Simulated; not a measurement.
**BGeHF (doublet): one geometry, many settings at a displaced geometry (v1)**

What do other methods and options give for BGeHF (doublet) at this geometry, and how long do they take?

The runs use an electronic-structure code, Gaussian basis; the settings change from run to run.

24 further runs of the same task are left out: 1 for a mislabelled method, 10 that didn't finish, 13 set aside as unsound or not needed.

### 1 The system

The geometry is a PBE0/def2-TZVP stationary point (not a proven minimum) with its atoms shifted at random (size 0.040 Å). No spin-orbit coupling is included. The filled d shell of Ge may be among the frozen orbitals whatever the setting's name suggests; the logs give the count.

4 atoms, charge 0, spin multiplicity 2.

Atoms are counted from 1 here; the program's logs count them from 0.

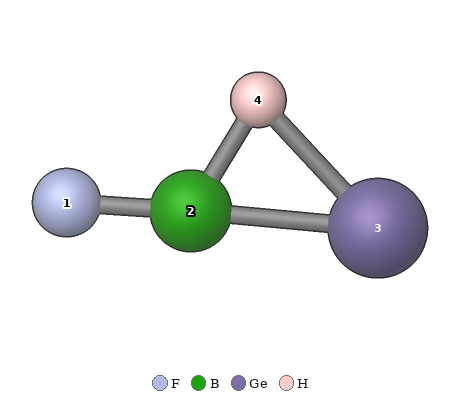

The structure; fluorine light blue, boron green, germanium purple, hydrogen pink; atoms are numbered from 1 in the order of the file.

As a file:

```
F     0.0023   -0.3552    1.6224
B     0.0015   -0.3060    0.3129
Ge    0.0495   -0.2748   -1.6631
H    -0.0533    0.9360   -0.2722
```

### 2 NEVPT4(SD)(1,2)/STO-3G

in.yaml reads:

```yaml
crystal:
  periodic: [false, false, false]
  atoms:
    - {symbol: F, position_ang: [0.002349, -0.355211, 1.622424]}
    - {symbol: B, position_ang: [0.001478, -0.305999, 0.312892]}
    - {symbol: Ge, position_ang: [0.049473, -0.274761, -1.663087]}
    - {symbol: H, position_ang: [-0.053300, 0.935971, -0.272228]}
basis:
  gaussian: {orbitals: STO-3G}
magnetization: {spin_polarized: false, initial_magnetization: 1}
correlation: {method: fic_nevpt4_sd, electrons: outside_noble_gas, active_space: {window: {electrons: 1, orbitals: 2}}}
scf: {lower_state_search: off}
```

Command:

```console
> dft run in.yaml --threads 1 --pin off --events-out ev --progress --plain --max-ram 2393MiB
```

Log:

```text
Functional definition: HF
  name "HF"
  cite "Fock, Z. Phys. 61, 126 (1930) doi:10.1007/BF01340294"
  parent pbe
  exchange = exact_x
  correlation = 0
these checks for a lower state are left out or cut short: stability, starts, cluster_reference, orbital_swaps, neighbouring_geometries, increment
327 factors; integrals over basis functions are off by at most 3.4e-5 eV
mean field evaluation 1: about -59173.8726 eV, gradient 1.8e1 eV
mean field evaluation 2: about -59173.9153 eV, gradient 1.8e1 eV
mean field evaluation 4: about -59175.3835 eV, gradient 2.2e0 eV
mean field evaluation 8: about -59175.4374 eV, gradient 6.7e-2 eV
mean field -59175.43748543 eV, -2174.6572170374 hartree, gradient 1.7e-6 eV, S^2 0.750000; 0 other end points of the search recorded, 0 dependent functions left out
reference -59175.43748543 eV, -2174.6572170374 hartree; 24, 23 occupied and 5, 6 virtual orbitals, 327 factors
state -59175.43748543 eV, -2174.6572170374 hartree
state -59175.43748543 eV, -2174.6572170374 hartree; corrected -59178.61920859 eV, -2174.7741432068 hartree
WARN: 1 active orbitals are nearly empty or full. The corrections depend on them more than the energy does, and are more stable in an active space without them
Total energy: -59178.61920859 eV, -2174.7741432068 hartree
Checks for a lower state left out: stability, starts, cluster_reference, orbital_swaps, neighbouring_geometries, increment
```

Run time: 0.67 s. Hardware: 1 thread of Intel Xeon, shared host.

From the report: 2 determinants; active occupations 1.00, 0.00. The report marks this result as in doubt.

### 3 BCCD on ROHF/STO-3G

in.yaml, as its differences from that of step 2:

```diff
@@ -10,3 +10,4 @@
 magnetization: {spin_polarized: false, initial_magnetization: 1}
-correlation: {method: fic_nevpt4_sd, electrons: outside_noble_gas, active_space: {window: {electrons: 1, orbitals: 2}}}
-scf: {lower_state_search: off}
+correlation: {method: bccd, electrons: outside_noble_gas}
+accuracy: high
+output: {forces: true}
```

Same command.

Log:

```text
Functional definition: HF
  name "HF"
  cite "Fock, Z. Phys. 61, 126 (1930) doi:10.1007/BF01340294"
  parent pbe
  exchange = exact_x
  correlation = 0
426 factors; integrals over basis functions are off by at most 4.2e-8 eV
mean field evaluation 1: about -59173.8590 eV, gradient 1.8e1 eV
mean field evaluation 2: about -59173.9142 eV, gradient 1.9e1 eV
mean field evaluation 4: about -59175.3834 eV, gradient 2.2e0 eV
mean field evaluation 8: about -59175.4376 eV, gradient 6.6e-2 eV
mean field evaluation 16: about -59175.1107 eV, gradient 7.0e0 eV
mean field evaluation 32: about -59172.6086 eV, gradient 8.4e-3 eV
mean field evaluation 64: about -59172.6119 eV, gradient 7.5e-2 eV
mean field -59175.43768913 eV, -2174.6572245233 hartree, gradient 1.7e-8 eV, S^2 0.750000; 2 other end points of the search recorded, 0 dependent functions left out
mean field evaluation 96: about -59175.4628 eV, gradient 8.7e-2 eV
determinant -59175.43768913 eV, -2174.6572245233 hartree, with singles and doubles -59178.65507710 eV, -2174.7754613503 hartree
determinant -59172.60859653 eV, -2174.5532572878 hartree, with singles and doubles -59176.46750758 eV, -2174.6950696532 hartree
determinant -59172.47566895 eV, -2174.5483722895 hartree, with singles and doubles -59175.51031330 eV, -2174.6598934123 hartree
16 core orbitals not correlated, not the lowest: weight in the atoms' cores, before any rotation towards them, 0.643 or more for the frozen orbitals, at most 0.564 for the correlated occupied ones
reference -59175.43768913 eV, -2174.6572245233 hartree; 8, 7 occupied and 5, 6 virtual orbitals, 426 factors
second order -2.56454141 eV of doubles, -0.00943683 eV of singles
cycle   1  -3.18648869 eV  change    3.1e-2 eV  update   1.7e-2
cycle   2  -3.17755914 eV  change    8.9e-3 eV  update   4.4e-3
cycle   3  -3.17592617 eV  change    1.6e-3 eV  update   2.7e-3
cycle   4  -3.17584689 eV  change    7.9e-5 eV  update   1.6e-3
cycle   5  -3.17594059 eV  change   -9.4e-5 eV  update   6.4e-4
cycle   6  -3.17645815 eV  change   -5.2e-4 eV  update   2.4e-4
cycle   7  -3.17634730 eV  change    1.1e-4 eV  update   1.0e-4
cycle   8  -3.17638072 eV  change   -3.3e-5 eV  update   4.0e-5
cycle   9  -3.17637233 eV  change    8.4e-6 eV  update   1.8e-5
cycle  10  -3.17636817 eV  change    4.2e-6 eV  update   9.1e-6
cycle  11  -3.17636879 eV  change   -6.1e-7 eV  update   4.8e-6
cycle  12  -3.17636791 eV  change    8.7e-7 eV  update   2.9e-6
cycle  13  -3.17636825 eV  change   -3.4e-7 eV  update   1.8e-6
cycle  14  -3.17636798 eV  change    2.7e-7 eV  update   9.6e-7
cycle  15  -3.17636819 eV  change   -2.0e-7 eV  update   4.3e-7
cycle  16  -3.17636801 eV  change    1.7e-7 eV  update   2.1e-7
cycle  17  -3.17636818 eV  change   -1.7e-7 eV  update   1.1e-7
cycle  18  -3.17636810 eV  change    7.8e-8 eV  update   6.6e-8
cycle  19  -3.17636810 eV  change   -4.6e-9 eV  update   4.2e-8
cycle  20  -3.17636789 eV  change    2.1e-7 eV  update   8.8e-8
cycle  21  -3.17636790 eV  change   -9.2e-9 eV  update   3.8e-8
cycle  22  -3.17636789 eV  change    8.4e-9 eV  update   1.8e-8
cycle  23  -3.17636789 eV  change   2.7e-11 eV  update   8.8e-9
cycle  24  -3.17636790 eV  change   -2.4e-9 eV  update   4.2e-9
cycle  25  -3.17636790 eV  change   3.8e-10 eV  update   2.0e-9
cycle  26  -3.17636790 eV  change  -1.3e-11 eV  update   1.1e-9
the calculation of the forces begins
Total energy: -59178.61405703 eV, -2174.7739538905 hartree
Atom 0 at     0.002349    -0.355211     1.622424 Å, force    -0.017518    -0.029852    -0.646737 eV/Å
Atom 1 at     0.001478    -0.305999     0.312892 Å, force     0.106608     0.373767    -3.075975 eV/Å
Atom 2 at     0.049473    -0.274761    -1.663087 Å, force    -0.087536    -0.220049     3.458344 eV/Å
Atom 3 at    -0.053300     0.935971    -0.272228 Å, force    -0.001554    -0.123865     0.264368 eV/Å
Dipole moment:    -0.004607    -0.023378     0.140749 e Å
```

Run time: 2 s. Hardware: 1 thread of Intel Xeon, shared host.

From the report: correlation -3.1764 eV; largest double amplitude 0.08.

### 4 MP2 on UHF/cc-pVDZ

in.yaml, as its differences from that of step 3:

```diff
@@ -8,6 +8,4 @@
 basis:
-  gaussian: {orbitals: STO-3G}
-magnetization: {spin_polarized: false, initial_magnetization: 1}
-correlation: {method: bccd, electrons: outside_noble_gas}
-accuracy: high
-output: {forces: true}
+  gaussian: {orbitals: cc-pVDZ}
+magnetization: {spin_polarized: true, initial_magnetization: 1}
+correlation: {method: mp2, electrons: outside_noble_gas}
```

The command is unchanged.

Log:

```text
Functional definition: HF
  name "HF"
  cite "Fock, Z. Phys. 61, 126 (1930) doi:10.1007/BF01340294"
  parent pbe
  exchange = exact_x
  correlation = 0
631 factors; integrals over basis functions are off by at most 1.2e-3 eV
mean field evaluation 1: about -59864.1024 eV, gradient 1.5e1 eV
mean field evaluation 2: about -59864.1387 eV, gradient 1.5e1 eV
mean field evaluation 4: about -59865.5304 eV, gradient 2.0e0 eV
mean field evaluation 8: about -59865.6082 eV, gradient 1.9e-1 eV
mean field evaluation 16: about -59865.6112 eV, gradient 1.9e-6 eV
mean field -59865.61124339 eV, -2200.0206348257 hartree, gradient 1.9e-6 eV, S^2 0.763605; 0 other end points of the search recorded, 0 dependent functions left out
16 core orbitals not correlated, not the lowest: weight in the atoms' cores, before any rotation towards them, 0.999 or more for the frozen orbitals, at most 0.001 for the correlated occupied ones
reference -59865.61124339 eV, -2200.0206348257 hartree; 8, 7 occupied and 36, 37 virtual orbitals, 631 factors
second order -9.12195631 eV of doubles, -0.00000000 eV of singles
Total energy: -59874.73319969 eV, -2200.3558605369 hartree
```

Run time: 1.5 s. Hardware: 1 thread of Intel Xeon, shared host.

From the report: ⟨S²⟩ of the determinant 0.764 (pure doublet: 0.75).

### 5 CCSD(T) on ROHF/cc-pVDZ

in.yaml, as its differences from that of step 4:

```diff
@@ -9,3 +9,4 @@
   gaussian: {orbitals: cc-pVDZ}
-magnetization: {spin_polarized: true, initial_magnetization: 1}
-correlation: {method: mp2, electrons: outside_noble_gas}
+magnetization: {spin_polarized: false, initial_magnetization: 1}
+correlation: {method: ccsd_t, electrons: valence}
+scf: {lower_state_search: off}
```

The command is unchanged.

Log:

```text
Functional definition: HF
  name "HF"
  cite "Fock, Z. Phys. 61, 126 (1930) doi:10.1007/BF01340294"
  parent pbe
  exchange = exact_x
  correlation = 0
these checks for a lower state are left out or cut short: stability, starts, cluster_reference, orbital_swaps, neighbouring_geometries, increment
631 factors; integrals over basis functions are off by at most 1.2e-3 eV
mean field evaluation 1: about -59864.1015 eV, gradient 2.1e1 eV
mean field evaluation 2: about -59864.1375 eV, gradient 2.1e1 eV
mean field evaluation 4: about -59865.4764 eV, gradient 2.5e0 eV
mean field evaluation 8: about -59865.5331 eV, gradient 3.1e-1 eV
mean field -59865.53495643 eV, -2200.0178313319 hartree, gradient 3.3e-6 eV, S^2 0.750000; 0 other end points of the search recorded, 0 dependent functions left out
11 core orbitals not correlated: weight in the atoms' cores, before any rotation towards them, 1.000 or more for the frozen orbitals, at most 0.000 for the correlated occupied ones
reference -59865.53495643 eV, -2200.0178313319 hartree; 13, 12 occupied and 36, 37 virtual orbitals, 631 factors
second order -9.67432141 eV of doubles, -0.04380431 eV of singles
cycle   1  -10.01176511 eV  change   -2.9e-1 eV  update   9.5e-2
cycle   2  -10.31617051 eV  change   -3.0e-1 eV  update   3.2e-2
cycle   3  -10.39975960 eV  change   -8.4e-2 eV  update   2.0e-2
cycle   4  -10.39953079 eV  change    2.3e-4 eV  update   7.2e-3
cycle   5  -10.39724291 eV  change    2.3e-3 eV  update   3.7e-3
cycle   6  -10.39735214 eV  change   -1.1e-4 eV  update   1.6e-3
cycle   7  -10.39729564 eV  change    5.7e-5 eV  update   6.6e-4
cycle   8  -10.39732144 eV  change   -2.6e-5 eV  update   2.4e-4
cycle   9  -10.39740224 eV  change   -8.1e-5 eV  update   1.0e-4
cycle  10  -10.39737614 eV  change    2.6e-5 eV  update   4.9e-5
cycle  11  -10.39737087 eV  change    5.3e-6 eV  update   2.9e-5
perturbative correction -0.32585887 eV, -0.0119750925 hartree
Total energy: -59876.25818617 eV, -2200.4119027561 hartree
Checks for a lower state left out: stability, starts, cluster_reference, orbital_swaps, neighbouring_geometries, increment
```

Wall time 6 s (1 thread of Intel Xeon, shared host).

From the report: correlation -10.7232 eV; T1 0.018; largest double amplitude 0.07.

### 6 NEVPT2(1,3)/STO-3G

in.yaml, as its differences from that of step 5:

```diff
@@ -8,5 +8,4 @@
 basis:
-  gaussian: {orbitals: cc-pVDZ}
+  gaussian: {orbitals: STO-3G}
 magnetization: {spin_polarized: false, initial_magnetization: 1}
-correlation: {method: ccsd_t, electrons: valence}
-scf: {lower_state_search: off}
+correlation: {method: sc_nevpt2, electrons: all, active_space: {window: {electrons: 1, orbitals: 3}}}
```

The command is unchanged.

Log:

```text
Functional definition: HF
  name "HF"
  cite "Fock, Z. Phys. 61, 126 (1930) doi:10.1007/BF01340294"
  parent pbe
  exchange = exact_x
  correlation = 0
327 factors; integrals over basis functions are off by at most 3.4e-5 eV
mean field evaluation 1: about -59173.8726 eV, gradient 1.8e1 eV
mean field evaluation 2: about -59173.9153 eV, gradient 1.8e1 eV
mean field evaluation 4: about -59175.3835 eV, gradient 2.2e0 eV
mean field evaluation 8: about -59175.4374 eV, gradient 6.7e-2 eV
mean field -59175.43748543 eV, -2174.6572170374 hartree, gradient 1.7e-6 eV, S^2 0.750000; 0 other end points of the search recorded, 0 dependent functions left out
reference -59175.43748543 eV, -2174.6572170374 hartree; 24, 23 occupied and 5, 6 virtual orbitals, 327 factors
state -59175.43748543 eV, -2174.6572170374 hartree
state -59175.43748543 eV, -2174.6572170374 hartree; corrected -59178.05826243 eV, -2174.7535288156 hartree
WARN: 2 active orbitals are nearly empty or full. The corrections depend on them more than the energy does, and are more stable in an active space without them
Total energy: -59178.05826243 eV, -2174.7535288156 hartree
```

Run time: 0.62 s. Hardware: 1 thread of Intel Xeon, shared host.

From the report: 3 determinants; active occupations 1.00, 0.00, 0.00. The report marks this result as in doubt.

### 7 CCSD on UHF/cc-pVDZ

in.yaml reads:

```yaml
crystal:
  periodic: [false, false, false]
  atoms:
    - {symbol: F, position_ang: [0.002349, -0.355211, 1.622424]}
    - {symbol: B, position_ang: [0.001478, -0.305999, 0.312892]}
    - {symbol: Ge, position_ang: [0.049473, -0.274761, -1.663087]}
    - {symbol: H, position_ang: [-0.053300, 0.935971, -0.272228]}
basis:
  gaussian: {orbitals: cc-pVDZ}
magnetization: {spin_polarized: true, initial_magnetization: 1}
correlation: {method: ccsd, electrons: outside_noble_gas, diis_vectors: 2}
```

Launched as before.

Log:

```text
Functional definition: HF
  name "HF"
  cite "Fock, Z. Phys. 61, 126 (1930) doi:10.1007/BF01340294"
  parent pbe
  exchange = exact_x
  correlation = 0
631 factors; integrals over basis functions are off by at most 1.2e-3 eV
mean field evaluation 1: about -59864.1024 eV, gradient 1.5e1 eV
mean field evaluation 2: about -59864.1387 eV, gradient 1.5e1 eV
mean field evaluation 4: about -59865.5304 eV, gradient 2.0e0 eV
mean field evaluation 8: about -59865.6082 eV, gradient 1.9e-1 eV
mean field evaluation 16: about -59865.6112 eV, gradient 1.9e-6 eV
mean field evaluation 32: about -59863.5813 eV, gradient 1.5e0 eV
mean field evaluation 64: about -59862.9025 eV, gradient 1.4e-1 eV
mean field evaluation 96: about -59863.7503 eV, gradient 7.3e-4 eV
mean field -59865.61124339 eV, -2200.0206348257 hartree, gradient 1.9e-6 eV, S^2 0.763605; 2 other end points of the search recorded, 0 dependent functions left out
determinant -59865.61124339 eV, -2200.0206348257 hartree, with singles and doubles -59875.45123016 eV, -2200.3822476698 hartree
determinant -59863.75029399 eV, -2199.9522461970 hartree, with singles and doubles -59873.66207363 eV, -2200.3164973802 hartree
determinant -59862.90306915 eV, -2199.9211112582 hartree, with singles and doubles -59872.62524777 eV, -2200.2783947325 hartree
16 core orbitals not correlated, not the lowest: weight in the atoms' cores, before any rotation towards them, 0.999 or more for the frozen orbitals, at most 0.001 for the correlated occupied ones
reference -59865.61124339 eV, -2200.0206348257 hartree; 8, 7 occupied and 36, 37 virtual orbitals, 631 factors
second order -9.12195631 eV of doubles, -0.00000000 eV of singles
cycle   1  -9.84058172 eV  change   -5.9e-4 eV  update   1.9e-3
cycle   2  -9.84025030 eV  change    3.3e-4 eV  update   1.3e-3
cycle   3  -9.84009443 eV  change    1.6e-4 eV  update   8.4e-4
cycle   4  -9.84023797 eV  change   -1.4e-4 eV  update   2.4e-4
cycle   5  -9.84069605 eV  change   -4.6e-4 eV  update   1.2e-4
cycle   6  -9.84075611 eV  change   -6.0e-5 eV  update   5.2e-5
cycle   7  -9.84079065 eV  change   -3.5e-5 eV  update   2.8e-5
cycle   8  -9.84081304 eV  change   -2.2e-5 eV  update   2.1e-5
cycle   9  -9.84081074 eV  change    2.3e-6 eV  update   1.3e-5
cycle  10  -9.84080092 eV  change    9.8e-6 eV  update   8.3e-6
cycle  11  -9.84079394 eV  change    7.0e-6 eV  update   5.3e-6
Total energy: -59875.45203733 eV, -2200.3822773329 hartree
```

Run time: 7 s. Hardware: 1 thread of Intel Xeon, shared host.

From the report: ⟨S²⟩ of the determinant 0.764 (pure doublet: 0.75); correlation -9.8408 eV; T1 0.023; largest double amplitude 0.07.

### 8 BCCD(T) on ROHF/STO-3G

in.yaml, as its differences from that of step 7:

```diff
@@ -8,4 +8,5 @@
 basis:
-  gaussian: {orbitals: cc-pVDZ}
-magnetization: {spin_polarized: true, initial_magnetization: 1}
-correlation: {method: ccsd, electrons: outside_noble_gas, diis_vectors: 2}
+  gaussian: {orbitals: STO-3G}
+magnetization: {spin_polarized: false, initial_magnetization: 1}
+correlation: {method: bccd_t, electrons: outside_noble_gas}
+scf: {lower_state_search: light}
```

The command is unchanged.

Log:

```text
Functional definition: HF
  name "HF"
  cite "Fock, Z. Phys. 61, 126 (1930) doi:10.1007/BF01340294"
  parent pbe
  exchange = exact_x
  correlation = 0
327 factors; integrals over basis functions are off by at most 3.4e-5 eV
mean field evaluation 1: about -59173.8726 eV, gradient 1.8e1 eV
mean field evaluation 2: about -59173.9153 eV, gradient 1.8e1 eV
mean field evaluation 4: about -59175.3835 eV, gradient 2.2e0 eV
mean field evaluation 8: about -59175.4374 eV, gradient 6.7e-2 eV
mean field evaluation 16: about -59175.3858 eV, gradient 6.5e-1 eV
mean field evaluation 32: about -59172.6084 eV, gradient 2.0e-3 eV
mean field evaluation 64: about -59172.6084 eV, gradient 1.3e-2 eV
mean field -59175.43748543 eV, -2174.6572170374 hartree, gradient 1.7e-6 eV, S^2 0.750000; 2 other end points of the search recorded, 0 dependent functions left out
determinant -59175.43748543 eV, -2174.6572170374 hartree, with singles and doubles -59178.65486648 eV, -2174.7754536103 hartree
determinant -59172.60840902 eV, -2174.5532503968 hartree, with singles and doubles -59176.46731133 eV, -2174.6950624411 hartree
determinant -59172.47544075 eV, -2174.5483639031 hartree, with singles and doubles -59175.51017766 eV, -2174.6598884278 hartree
16 core orbitals not correlated, not the lowest: weight in the atoms' cores, before any rotation towards them, 0.643 or more for the frozen orbitals, at most 0.565 for the correlated occupied ones
reference -59175.43748543 eV, -2174.6572170374 hartree; 8, 7 occupied and 5, 6 virtual orbitals, 327 factors
second order -2.56453571 eV of doubles, -0.00943672 eV of singles
cycle   1  -3.18648239 eV  change    3.1e-2 eV  update   1.7e-2
cycle   2  -3.17755289 eV  change    8.9e-3 eV  update   4.4e-3
cycle   3  -3.17591972 eV  change    1.6e-3 eV  update   2.7e-3
cycle   4  -3.17584074 eV  change    7.9e-5 eV  update   1.6e-3
cycle   5  -3.17593414 eV  change   -9.3e-5 eV  update   6.4e-4
cycle   6  -3.17645163 eV  change   -5.2e-4 eV  update   2.4e-4
cycle   7  -3.17634086 eV  change    1.1e-4 eV  update   1.0e-4
cycle   8  -3.17637430 eV  change   -3.3e-5 eV  update   4.0e-5
cycle   9  -3.17636603 eV  change    8.3e-6 eV  update   1.8e-5
perturbative correction -0.23718545 eV, -0.0087164047 hartree
Total energy: -59178.85103692 eV, -2174.7826627408 hartree
```

Wall time 0.82 s (1 thread of Intel Xeon, shared host).

From the report: correlation -3.4136 eV; largest double amplitude 0.08.

(Continued in part 2 of 2.)
